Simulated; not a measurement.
# Run report: C$_{2}$H$_{5}$NSi, single-point calculation

C$_{2}$H$_{5}$NSi, computed with RKS wB97M-V/def2-TZVPP.

The geometry comes from this level: PBE0-D4/def2-TZVP.

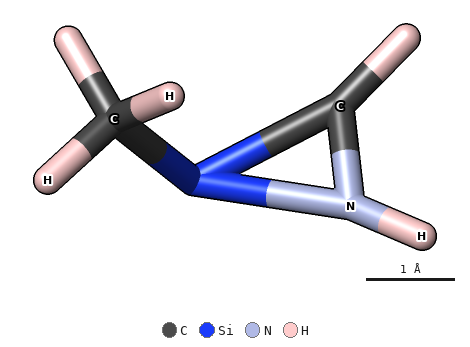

**Figure 1.** The input geometry (stick view, seen at a tilt).

The input:
```yaml
crystal:
  periodic: [false, false, false]
  atoms:
    - {symbol: C, position_ang: [-1.170812, 0.576341, -0.343803]}
    - {symbol: Si, position_ang: [0.188504, -0.726913, -0.709320]}
    - {symbol: C, position_ang: [1.494874, -0.093847, 0.537406]}
    - {symbol: N, position_ang: [0.876546, -1.023985, 1.138172]}
    - {symbol: H, position_ang: [-1.165035, 0.991332, 0.667315]}
    - {symbol: H, position_ang: [-2.160075, 0.153821, -0.543677]}
    - {symbol: H, position_ang: [-1.036341, 1.405342, -1.050857]}
    - {symbol: H, position_ang: [2.304326, 0.506270, 0.957852]}
    - {symbol: H, position_ang: [1.025323, -1.323131, 2.097883]}
basis:
  gaussian: {orbitals: def2-TZVPP}
hamiltonian: {xc: {name: wB97M-V}}
```

Launched with:
```bash
dft run in.yaml --threads 2 --pin off --events-out ev --progress --plain --max-ram 4352MiB
```

Log:
```
Functional definition: wB97M-V
  name "wB97M-V"
  cite "Mardirossian & Head-Gordon, J. Chem. Phys. 144, 214110 (2016) doi:10.1063/1.4952647"
  cite "Becke, J. Chem. Phys. 107, 8554 (1997) doi:10.1063/1.475007"
  cite "Vydrov & Van Voorhis, J. Chem. Phys. 133, 244103 (2010) doi:10.1063/1.3521275"
  # Of w^i u^j: cxij and so on, Table III.
  parameter omega = 0.3/bohr
  parameter cx = 0.15
  parameter cx01 = 1.007
  parameter cx10 = 0.259
  parameter css00 = 0.443
  parameter css04 = -1.437
  parameter css10 = -4.535
  parameter css20 = -3.390
  parameter css43 = 4.278
  parameter cos00 = 1.000
  parameter cos10 = 1.358
  parameter cos20 = 2.924
  parameter cos21 = -8.812
  parameter cos60 = -1.390
  parameter cos61 = 9.142
  parameter b = 6.0
  parameter c = 0.01
  gx(w, u) = 1 - cx + cx01*u + cx10*w
  gss(w, u) = css00 + css04*u^4 + css10*w + css20*w^2 + css43*w^4*u^3
  gos(w, u) = cos00 + cos10*w + (cos20 + cos21*u)*w^2 + (cos60 + cos61*u)*w^6
  exchange = spin_sum(e_x_unif_sr(omega)*gx(b97_w, b97_u_x)) + cx*exact_x_sr(omega) + exact_x_lr(omega)
  correlation = spin_sum(e_c_pw_mod_same_spin*gss(b97_w, b97_u_same))
      + integral(e_c_pw_mod_opposite_spin*gos(b97_w_opposite, b97_u_opposite)) + vv10(b, c)
1101 factors; their error is unknown
265 factors; integrals over basis functions are off by at most 1.1e-5 eV
mean field evaluation 1: about -11514.6706 eV, gradient 5.3e1 eV
mean field evaluation 2: about -11516.0893 eV, gradient 4.6e1 eV
mean field evaluation 4: about -11520.5584 eV, gradient 2.8e0 eV
mean field evaluation 8: about -11520.5872 eV, gradient 5.4e-2 eV
mean field evaluation 16: about -11520.5832 eV, gradient 1.6e-4 eV
mean field -11520.58319180 eV, -423.3736233668 hartree, gradient 5.6e-5 eV, S^2 0.000000; 0 other end points of the search recorded, 0 dependent functions left out
reference -11520.58323789 eV, -423.3736250607 hartree; 19, 19 occupied and 186, 186 virtual orbitals, 1101 factors
Total energy: -11520.58323789 eV, -423.3736250607 hartree
```

Summary:

```csv
quantity,value
outcome,converged
total energy,−11520.5832 eV
SCF solution under orbital rotations,stable
hardware,"2 threads of Arm Neoverse V2, 23 GiB of memory available, shared host"
wall time,9 s (CPU time 17 s)
peak memory,0.42 GiB
```
